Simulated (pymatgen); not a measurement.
# Na₃Fe₂P₃O₁₂ in two crystal structures

Na₃Fe₂P₃O₁₂ is shown here in two structures: trigonal R3̄ with a = 8.845 Å and c = 22.550 Å, and monoclinic P2₁/c with a = 8.806 Å, b = 8.982 Å, c = 15.525 Å and β = 124.3°; both cells were computed by DFT. Both are simulations from the crystal structure: Cu Kα radiation (1.5418 Å), from 1° to 25°, kinematic theory, the atoms at rest. Lines under 2 % of the strongest are left out.

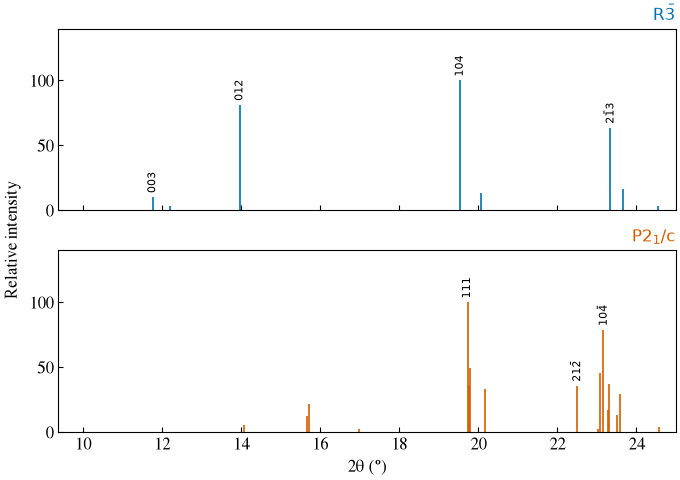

A line at 22.49° (36 %) points to P2₁/c: R3̄ has none within 0.6° of it. Both take about 12.7 Å³ an atom, so the density would hardly tell them apart. The simulation doesn't tell which of the two is stable.

Run times and hardware (pymatgen, X-ray powder pattern, Na3Fe2P3O12): 2 runs, 1.2 s each, on 1 thread of Arm Neoverse V2, shared host.
